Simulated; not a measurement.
# What CsPbBr3 (Pm-3m) distorts into

Wanted: the energy along a soft mode of CsPbBr3 (Pm-3m) and the structure at the end.

Main program and level: unnamed code; DFT PBEsol, scalar-relativistic, plane waves, PAW; PAW set soft_1.

In doubt: the program warns that the response may not be converged on this k-mesh (step 2), which bears on the force constants and all frequencies.

### Step 1. The structure

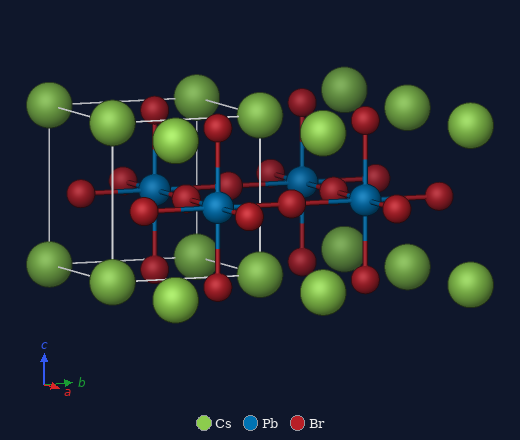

The starting structure, seen slightly off an axis (caesium green, lead blue, bromine red). 2×2×1 cells are drawn. Some periodic images of atoms are drawn too.

### Step 2. Zone-centre response

The cell comes from relaxations at this level that are not shown. The zone centre is the only wavevector solved here; it holds the modes that light can see, as far as symmetry allows. The response to a homogeneous field gives the Born charges and the dielectric tensor, and its change with displacement the Raman tensors.

input.yaml reads:

```yaml
crystal:
  lattice:
    - [5.8712043682, 0.0, 0.0]
    - [0.0, 5.8712043682, 0.0]
    - [0.0, 0.0, 5.8712043682]
  atoms:
    - { symbol: Cs, position: [0.0, 0.0, 0.0] }
    - { symbol: Pb, position: [0.5, 0.5, 0.5] }
    - { symbol: Br, position: [0.0, 0.5, 0.5] }
    - { symbol: Br, position: [0.5, 0.0, 0.5] }
    - { symbol: Br, position: [0.5, 0.5, 0.0] }
kpoints:
  mp_grid: { grid: [10, 10, 10] }
hamiltonian:
  xc: pbesol
  pseudopotentials: { kind: paw, paw: { folder: soft_1 }, xc_functional: pbe }
scf:
  occupations: { method: fixed }
output:
  eigenvalues: true
phonons:
  method: dfpt
  dielectric: true
  rigid_motions: translations
  raman: true
```

On the command line:

```sh
$ dft run input.yaml --threads 4 --pin off --max-ram 10240MiB --backend cpu --events-out ev --progress --plain --runs-dir out
```

Numbers of over 12 decimals in the logs are rounded to 6 here.

Log:

```text
Engine: dft, aarch64-unknown-linux-gnu
Pseudopotentials: kind: paw
Pseudopotential: Cs, paw, valence charge 9, recommended cutoff 420 eV (normal), soft_1/Cs.paw
Pseudopotential: Pb, paw, valence charge 14, recommended cutoff 420 eV (normal), soft_1/Pb.paw
Pseudopotential: Br, paw, valence charge 7, recommended cutoff 420 eV (normal), soft_1/Br.paw
Functional definition: PBEsol
  exchange = pbesol_x
  correlation = pbesol_c
Crystal: 5 atoms, lattice volume = 202.387 Å³
Basis set: ecut = 420 eV, 3911 PW (Γ), exchange–correlation on 80×80×80 points (8 copies of the dense FFT grid, shifted against one another)
Bands: 27, of which v1, the nominal top of the filled ones, is band 22 counted from 1 (21 counted from 0)
Symmetry: 48 space group operations
k-points: 312 of 1000 (irreducible under 2 space group operations, time reversal used)
Non-local potential: Cs, projectors of the file, l = 0: 3, l = 1: 2, l = 2: 2, l = 3: 2
Non-local potential: Pb, projectors of the file, l = 0: 2, l = 1: 2, l = 2: 2, l = 3: 1
Non-local potential: Br, projectors of the file, l = 0: 2, l = 1: 2, l = 2: 2
PAW form: soft (Blöchl's): semilocal exchange-correlation on the pseudo side does not see the compensation charge
PAW frozen core: Cs, regenerated for the run's functional, and the local potential with it (the file was generated under x = pbe(κ = 0.804, μ = 0.219515), c = pbe(β = 0.066725))
PAW frozen core: Pb, regenerated for the run's functional, and the local potential with it (the file was generated under x = pbe(κ = 0.804, μ = 0.219515), c = pbe(β = 0.066725))
PAW frozen core: Br, regenerated for the run's functional, and the local potential with it (the file was generated under x = pbe(κ = 0.804, μ = 0.219515), c = pbe(β = 0.066725))
PAW one-centre angular grid: Cs, 194 points (default); XC on 64 Gauss nodes
PAW one-centre angular grid: Pb, 590 points (default); XC on 64 Gauss nodes
PAW one-centre angular grid: Br, 110 points (default); XC on 64 Gauss nodes
Initial density: superposition of atomic densities (chi_scale 0.1, normalization cell, long waves kept (reshape's long-wave potential 0.00 eV rms))
Initial wavefunctions: pseudopotential atomic-orbital guess
Functional: x = pbesol(κ = 0.804, μ = 0.123457), c = pbesol(β = 0.046)
SCF iter   1: F=—  HF=-25559.908243 eV  |F-HF|=—  |Δ(HF+E_count)|=         —  Δρ=1.95e-2  dr2=2.01e0  ethr=3.10e-3  ⟨swp⟩=4.9  Hψ=35445  notcnv=0  defer=512
preconditioner: auto → Resta (q_TF=auto, 2.116 Å⁻¹)  ε∞=2.9  [insulator: Δε(μ)=1.313 eV  Ē_g=12.212 eV  n_scr=26 (ndim 8)  ℏωp=16.9 eV  f_vac=0.010  ε∞_Penn≈2.9]
SCF iter   2: F=—  HF=-25559.205523 eV  |F-HF|=—  |Δ(HF+E_count)|=   7.03e-1  Δρ=9.89e-3  dr2=6.78e-1  ethr=3.10e-3  ⟨swp⟩=2.7  Hψ=12465  notcnv=0  defer=625
SCF iter   3: F=—  HF=-25558.873433 eV  |F-HF|=—  |Δ(HF+E_count)|=   3.32e-1  Δρ=2.56e-3  dr2=2.05e-2  ethr=1.54e-3  ⟨swp⟩=3.8  Hψ=20793  notcnv=0  defer=806
SCF iter   4: F=—  HF=-25558.870391 eV  |F-HF|=—  |Δ(HF+E_count)|=   3.04e-3  Δρ=8.13e-4  dr2=2.07e-3  ethr=4.65e-5  ⟨swp⟩=2.6  Hψ=15023  notcnv=0  defer=923
SCF iter   5: F=—  HF=-25558.870769 eV  |F-HF|=—  |Δ(HF+E_count)|=   3.79e-4  Δρ=1.72e-4  dr2=5.98e-5  ethr=4.71e-6  ⟨swp⟩=2.6  Hψ=14050  notcnv=0  defer=930
SCF iter   6: F=—  HF=-25558.870865 eV  |F-HF|=—  |Δ(HF+E_count)|=   9.55e-5  Δρ=3.46e-5  dr2=2.74e-6  ethr=1.36e-7  ⟨swp⟩=2.1  Hψ=14351  notcnv=0  defer=923
SCF iter   7: F=—  HF=-25558.870870 eV  |F-HF|=—  |Δ(HF+E_count)|=   5.48e-6  Δρ=7.75e-6  dr2=1.81e-7  ethr=6.23e-9  ⟨swp⟩=2.0  Hψ=15200  notcnv=0  defer=800
SCF iter   8: F=—  HF=-25558.870871 eV  |F-HF|=—  |Δ(HF+E_count)|=   2.19e-7  Δρ=2.15e-6  dr2=1.38e-8  ethr=4.10e-10  ⟨swp⟩=2.0  Hψ=14664  notcnv=0  defer=800
SCF iter   9: F=—  HF=-25558.870871 eV  |F-HF|=—  |Δ(HF+E_count)|=   3.10e-8  Δρ=3.78e-7  dr2=5.75e-10  ethr=3.13e-11  ⟨swp⟩=2.0  Hψ=14664  notcnv=0  defer=800
SCF iter  10: F=-25558.870871 eV  HF=-25558.870871 eV  |F-HF|=6.91e-11  |Δ(HF+E_count)|=   2.65e-9  Δρ=8.85e-8  dr2=2.03e-11  ethr=1.00e-12  ⟨swp⟩=15.8  Hψ=65182  notcnv=0
SCF 1 converged in 10 iterations: F = -25558.870871 eV  dr2 = 2.03e-11
  greatest PAW one-centre occupation: 0.982 electrons in one spin orbital (limit 2), on the Pb atom at site 1 (counted from 0), in its partial waves of l = 2
DFPT response loops at Γ: preconditioner auto → Resta (q_TF=auto, 2.116 Å⁻¹)  ε∞=6.5 (no band partly filled); β = 1.00, the filter's whole step (`scf.mixing.beta` (0.50) is not read by the response loops at its default; to damp them type it under 1.00, their step now; it binds the ground state too); Broyden in place of MSR1
── the response to a field inside a basis, on 12×12×12 k-points: an SCF that follows is theirs, and a resumed run solves both again ──
Bands: 23, of which v1, the nominal top of the filled ones, is band 22 counted from 1 (21 counted from 0)
k-points: 56
Initial density: handed on by an earlier stage of this run
Initial wavefunctions: pseudopotential atomic-orbital guess (no wavefunctions were taken with the density)
Eigensolver: Dense (56 Hₖ)
SCF iter   1: F=—  HF=-25558.859299 eV  |F-HF|=—  |Δ(HF+E_count)|=         —  Δρ=4.99e-5  dr2=1.37e-6  ethr=1.00e-1
preconditioner: auto → Resta (q_TF=auto, 2.116 Å⁻¹)  ε∞=3.2  [insulator: Δε(μ)=1.547 eV  Ē_g=11.350 eV  n_scr=26 (ndim 8)  ℏωp=16.9 eV  f_vac=0.043  ε∞_Penn≈3.2]
SCF iter   2: F=—  HF=-25558.859301 eV  |F-HF|=—  |Δ(HF+E_count)|=   2.69e-6  Δρ=2.70e-5  dr2=4.35e-7  ethr=3.11e-9
SCF iter   3: F=—  HF=-25558.859302 eV  |F-HF|=—  |Δ(HF+E_count)|=   1.19e-6  Δρ=1.70e-6  dr2=7.38e-9  ethr=9.90e-10
SCF iter   4: F=—  HF=-25558.859302 eV  |F-HF|=—  |Δ(HF+E_count)|=   9.28e-9  Δρ=4.78e-7  dr2=6.23e-10  ethr=1.68e-11
SCF iter   5: F=-25558.859302 eV  HF=-25558.859302 eV  |F-HF|=1.09e-11  |Δ(HF+E_count)|=  8.62e-10  Δρ=6.52e-8  dr2=2.45e-11  ethr=1.42e-12
SCF 1 converged in 5 iterations: F = -25558.859302 eV  dr2 = 2.45e-11
DFPT response loops at Γ: preconditioner auto → Resta (q_TF=auto, 2.116 Å⁻¹)  ε∞=6.2 (no band partly filled); β = 1.00, the filter's whole step (`scf.mixing.beta` (0.50) is not read by the response loops at its default; to damp them type it under 1.00, their step now; it binds the ground state too); Broyden in place of MSR1
DFPT response loops at Γ: mixed as the last ones told, above
WARN: field response: ε∞ stands inside a basis, on 12×12×12 points; the force constants stand on the 10×10×10 k-mesh, whose period is 13.53 times the interband length at k = (-0.5000, -0.5000, -0.5000), direct gap 1.439 eV, under 14: take them and everything formed from them as unconverged, and compare with a denser kpoints.mp_grid
SCF converged after 10 iterations
Free energy (F): -25558.870871 eV
Harris-Foulkes:  -25558.870871 eV  (|F-HF|=6.91e-11)
Internal energy: -25558.870871 eV  (E = F + TS)
E sigma→0 (E₀):  -25558.870871 eV
Fermi energy:    3.753033 eV
--- Per-component energies (eV) ---
  E_band       = -242.688835
  E_kinetic    = 830.644218
  E_local      = -2558.395975  (includes V_loc(G=0)·N_el)
  E_nonlocal   = 486.896702
  E_hartree    = 945.802685
  E_xc         = -967.930989
  E_vxc        = -603.550857  (∫ρ·V_xc dr)
  E_paw        = -22024.091184  (= ΣΔE_a)
  E_vpaw       = -289.888248  (= ΣTr[D̂ρ^β])
  E_aug_tail   = -0.000014  (compensation charges beyond the density's cutoff)
  E_ewald      = -2272.279461
  E_core_change = 0.483147  (= ΣΔE_core)
  E_smearing   = -0.000000  (= −TS)
  E_closure    = 0.000000  (closes the sum)
  Σ components = -25558.870871   (vs F -25558.870871, Δ=0.00e0)
--- Band table (eV; the first three rows and the last of 312) ---
  k-point 0: bands = [... 18 lower, 1.5854, 1.7051, 1.7051, 1.7051, 6.6357, 7.7784, 7.7784, 8.5206, ... 1 higher]
  k-point 1: bands = [... 18 lower, 1.5734, 1.6924, 1.6924, 1.6954, 6.7383, 7.8399, 7.8582, 8.5545, ... 1 higher]
  k-point 2: bands = [... 18 lower, 1.5394, 1.6618, 1.6618, 1.6957, 7.0237, 8.0093, 8.0806, 8.5247, ... 1 higher]
  k-point 311: bands = [... 18 lower, 2.0811, 2.0811, 2.0811, 3.7530, 5.1924, 5.1924, 5.1924, 8.1483, ... 1 higher]
--- Phonons (Γ-DFPT): 4 representative perturbations + reference, on 312 of 1000 k-points (Σ response iterations 12) ---
  k mesh reduced under 2 symmetry operations, with k and −k counted as one. Each operation leaves every solved perturbation unchanged. A smaller set is not considered because the run solves the response to a homogeneous field
  ASR residual: 7.031e-5 → 0.000e0 eV/Å²; symmetrization residual: 6.829e-5 eV/Å²
  ASR residual per site (eV/Å²): 7.03e-5 6.17e-5 1.98e-5 1.98e-5 1.98e-5
  Γ frequencies (cm⁻¹): -17.28 -17.28 -17.28 0.00 0.00 0.00 13.43 13.43 13.43 37.46 37.46 37.46 100.07 100.07 100.07
  ε∞ (high-frequency dielectric tensor):
        4.900930     0.000000    -0.000000
        0.000000     4.900930     0.000000
       -0.000000     0.000000     4.900930
  softest optical mode at Γ: -17.28 cm⁻¹; the repairs (sum rule, projections) moved no ω² at Γ by more than (1.91 cm⁻¹)²
  Born effective charges Z* (e; rows j = field, columns β = displacement):
    site 0:
         1.34186   -0.00000    0.00000
        -0.00000    1.34186    0.00000
         0.00000    0.00000    1.34186
    site 1:
         4.31540    0.00000   -0.00000
        -0.00000    4.31540    0.00000
        -0.00000    0.00000    4.31540
    site 2:
        -4.20124   -0.00000   -0.00000
        -0.00000   -0.72801   -0.00000
         0.00000    0.00000   -0.72801
    site 3:
        -0.72801   -0.00000    0.00000
        -0.00000   -4.20124    0.00000
         0.00000    0.00000   -0.72801
    site 4:
        -0.72801   -0.00000    0.00000
         0.00000   -0.72801    0.00000
         0.00000    0.00000   -4.20124
  Z* charge neutrality: 1.753e-3 e pre-enforcement
  solved inside a basis spanned on kpoints, on 12×12×12 k-points transformed towards the longest dipole: ε∞ is read to err by 2.1e-2, Z* by 4.3e-2 e (field_mesh: kpoints solves on kpoints); Z* is corrected for what the basis lacks
  Raman tensors (in the event stream and the table raman_tensors.tsv): an entry may err by 2.3e-2 Å², one of the second-order susceptibility by 1.7e-18 pm/V (basis, points and sum rule); their sum over the sites missed zero by 2.834e-19 Å² ahead of its enforcement
  optical modes at Γ without the LO–TO term, one row a degenerate level:
      ω (cm⁻¹)  modes    IR ((D/Å)²/amu)  static Raman (Å⁴/amu)  depolarisation
        -17.28      3             2.0645                 0.0000               —
         13.43      3             0.0000                 0.0000               —
         37.46      3             0.6981                 0.0000               —
        100.07      3            20.6026                 0.0000               —
  optical modes at Γ + LO–TO along q̂ = [1.0000, 0.0000, 0.0000]:
      ω (cm⁻¹)  modes    IR ((D/Å)²/amu)  static Raman (Å⁴/amu)  depolarisation
        -17.28      2             1.3763                 0.0000               —
         13.43      3             0.0000                 0.0000               —
         14.41      1             0.0740                 0.0000               —
         37.46      2             0.4654                 0.0000               —
         40.65      1             0.0537                 0.0000               —
        100.07      2            13.7351                 0.0000               —
        161.27      1             7.6606                 0.0000               —
  optical modes at Γ + LO–TO along q̂ = [0.0000, 1.0000, 0.0000]:
      ω (cm⁻¹)  modes    IR ((D/Å)²/amu)  static Raman (Å⁴/amu)  depolarisation
        -17.28      2             1.3763                 0.0000               —
         13.43      3             0.0000                 0.0000               —
         14.41      1             0.0740                 0.0000               —
         37.46      2             0.4654                 0.0000               —
         40.65      1             0.0537                 0.0000               —
        100.07      2            13.7351                 0.0000               —
        161.27      1             7.6606                 0.0000               —
  optical modes at Γ + LO–TO along q̂ = [0.0000, 0.0000, 1.0000]:
      ω (cm⁻¹)  modes    IR ((D/Å)²/amu)  static Raman (Å⁴/amu)  depolarisation
        -17.28      2             1.3763                 0.0000               —
         13.43      3             0.0000                 0.0000               —
         14.41      1             0.0740                 0.0000               —
         37.46      2             0.4654                 0.0000               —
         40.65      1             0.0537                 0.0000               —
        100.07      2            13.7351                 0.0000               —
        161.27      1             7.6606                 0.0000               —
```

It took 11 min on 4 threads of Arm Neoverse V1, shared host; peak memory 6.6 GiB; 44 min of CPU time.

The column dr2 measures how far the density is from self-consistency, as an energy; F and HF (Harris–Foulkes) agree once it is small.

This step gave:

- gap on the k-mesh: 1.439 eV
- volume per atom: 40.48 Å³
- sum-rule residual before enforcement: 7.03e-5 eV/Å²
- miss of the charge sum rule: 0.001753 e
- estimated error of the dielectric tensor: 0.02121
- estimated error of the Born charges: 0.04252 e
- point group: m-3m
- highest optical mode at the zone centre (no LO-TO term): 100.1 cm⁻¹
- lowest optical zone-centre mode: -17.28 cm⁻¹
- mean high-frequency dielectric constant: 4.901
- largest Born charge (third of the trace): 4.315 e
- top of the zone-centre spectrum with the field: 161.3 cm⁻¹

Without the LO-TO term. Patterns of degenerate modes are one choice out of their space. Modes at Γ, with each element's share of the kinetic energy (negative means imaginary):

```tsv
mode	frequency (cm⁻¹)	symmetry	Cs %	Pb %	Br %
1	-17.3	T1u	66	1	33
2	-17.3	T1u	66	1	33
3	-17.3	T1u	66	1	33
4	0.0	acoustic	23	36	41
5	0.0	acoustic	23	36	41
6	0.0	acoustic	23	36	41
7	13.4	T2u	0	0	100
8	13.4	T2u	0	0	100
9	13.4	T2u	0	0	100
10	37.5	T1u	11	42	47
11	37.5	T1u	11	42	47
12	37.5	T1u	11	42	47
13	100.1	T1u	0	21	79
14	100.1	T1u	0	21	79
15	100.1	T1u	0	21	79
```

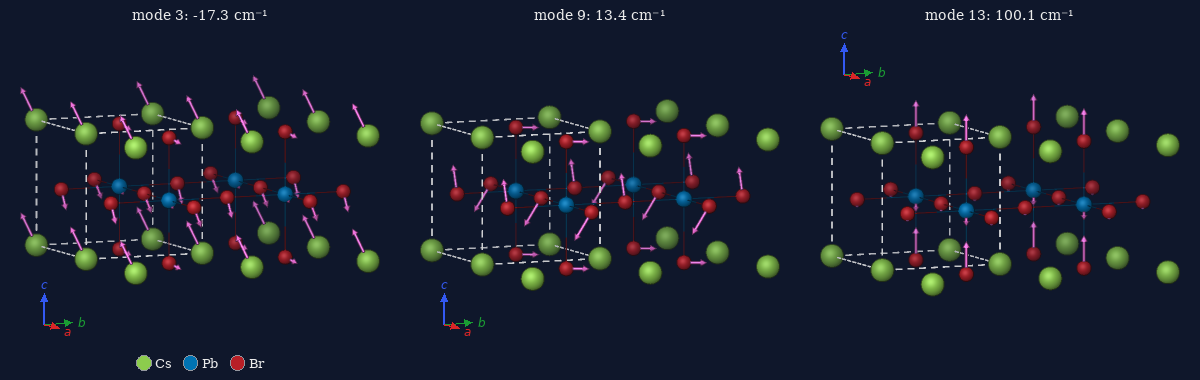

Displacement patterns of modes 3, 9 and 13 at Γ; arrows are exaggerated. 2×2×1 cells are drawn. Some periodic images of atoms are drawn too.

Before it was imposed, the acoustic sum rule was missed by 7.0e-5 eV/Å² and the charge sum rule by 0.0018 e. Small misses are needed for a sound result but don't prove that mesh and cutoff are converged. The lowest optical mode is imaginary, 17.3i cm⁻¹, so the energy falls along it.

The log warns of the k mesh: “the force constants stand on the 10×10×10 k-mesh, whose period is 13.53 times the interband length at k = (-0.5000, -0.5000, -0.5000), direct gap 1.439 eV, under 14: take them and everything formed from them as unconverged”.

### Step 3. The mode frozen in, largest atomic shift 0 Å

The mode followed lies at Γ with frequency 17.3i cm⁻¹ and is 3-fold degenerate, the softest among the wavevectors solved. At small amplitude the distorted cell has space group no. 38 by a symmetry search on the positions. The undistorted cell that holds it gives the zero of energy on the same k mesh.

input.yaml: that of step 2 with these lines changed.

```diff
@@ -17,9 +17,6 @@
 scf:
-  occupations: { method: fixed }
+  occupations: { method: gaussian, width: 0.02 }
 output:
+  forces: true
+  stress: true
   eigenvalues: true
-phonons:
-  method: dfpt
-  dielectric: true
-  rigid_motions: translations
-  raman: true
```

Log:

```text
[...]
Crystal: 5 atoms, lattice volume = 202.387 Å³
Basis set: ecut = 420 eV, 3911 PW (Γ), exchange–correlation on 80×80×80 points (8 copies of the dense FFT grid, shifted against one another)
Bands: 27, of which v1, the nominal top of the filled ones, is band 22 counted from 1 (21 counted from 0)
Symmetry: 48 space group operations
[...]
k-points: 56 of 1000
[...]
k-point 0: bands = [... 18 lower, 1.5854, 1.7051, 1.7051, 1.7051, 6.6356, 7.7782, 7.7782, 8.5206, ... 1 higher]
  k-point 1: bands = [... 18 lower, 1.5733, 1.6924, 1.6924, 1.6954, 6.7382, 7.8397, 7.8580, 8.5544, ... 1 higher]
  k-point 2: bands = [... 18 lower, 1.5393, 1.6617, 1.6617, 1.6957, 7.0236, 8.0091, 8.0803, 8.5247, ... 1 higher]
  k-point 55: bands = [... 18 lower, 2.0811, 2.0811, 2.0811, 3.7530, 5.1923, 5.1923, 5.1923, 8.1482, ... 1 higher]
[key lines of the parts left out:]
SCF converged after 8 iterations
Free energy (F): -25558.870871 eV
Fermi energy:    4.472523 eV
P = ⅓ Tr σ = -0.0080 GPa (-0.080 kbar)
```

Run time: 5.4 s. Hardware: 4 threads; peak memory 0.63 GiB.

Numbers from this step:

- pressure: -0.007990 GPa
- energy from the undistorted cell: 0 meV/atom

At this level the gap is 1.44 eV on the k-mesh of the self-consistent run, which can miss the band edges.

### Step 4. The mode frozen in, largest atomic shift 0.22 Å

The atoms are moved along the unstable eigenvector, the largest shift by 0.22 Å, with the cell fixed.

input.yaml, the sections that differ from step 3:

```yaml
crystal:
  lattice:
    - [5.8712043682, 0.0, 0.0]
    - [0.0, 5.8712043682, 0.0]
    - [0.0, 0.0, 5.8712043682]
  atoms:
    - { symbol: Cs, position: [0.0, -0.0264960104, -0.0264960104] }
    - { symbol: Pb, position: [0.5, 0.5026062171, 0.5026062171] }
    - { symbol: Br, position: [0.0, 0.5167410339, 0.5167410339] }
    - { symbol: Br, position: [0.5, 0.0038309082, 0.5167410339] }
    - { symbol: Br, position: [0.5, 0.5167410339, 0.0038309082] }
# kpoints, hamiltonian, scf, output: as in step 3
```

Log:

```text
[...]
Crystal: 5 atoms, lattice volume = 202.387 Å³
Basis set: ecut = 420 eV, 3911 PW (Γ), exchange–correlation on 80×80×80 points (8 copies of the dense FFT grid, shifted against one another)
Bands: 27, of which v1, the nominal top of the filled ones, is band 22 counted from 1 (21 counted from 0)
Symmetry: 4 space group operations
[...]
k-point 0: bands = [... 18 lower, 1.5749, 1.6940, 1.6982, 1.7003, 6.6582, 7.8354, 7.8422, 8.4755, ... 1 higher]
  k-point 1: bands = [... 18 lower, 1.5651, 1.6717, 1.6877, 1.7002, 6.7595, 7.8845, 7.9202, 8.5186, ... 1 higher]
  k-point 2: bands = [... 18 lower, 1.5425, 1.6434, 1.6570, 1.7024, 7.0412, 8.0156, 8.1376, 8.4669, ... 1 higher]
  k-point 185: bands = [... 18 lower, 2.0438, 2.0682, 2.0725, 3.6804, 5.1850, 5.1961, 5.2295, 8.1598, ... 1 higher]
[key lines of the parts left out:]
SCF converged after 8 iterations
Free energy (F): -25558.873689 eV
Fermi energy:    4.432739 eV
P = ⅓ Tr σ = 0.0701 GPa (0.701 kbar)
```

The job ended after 29 s (4 threads; peak memory 1 GiB).

This step gave:

* pressure: 0.07013 GPa
* gap on the k-mesh: 1.505 eV
* energy from the undistorted cell: -0.564 meV/atom

The energy, extrapolated to zero smearing, is -0.56 meV/atom against the undistorted cell.

The run ends at a pressure of 0.07 GPa, with forces up to 0.011 eV/Å.

(Continued in part 2 of 2.)

[Logs are printed without paths, hosts, clocks, repeated set-up lines and the standing remarks that a program may print on its own settings, such as how far it seeks lower states.]

[Hosts, paths, dates, database ids (printed as entryN), source tags and the programs' standing remarks are cut or masked in the printed files.]
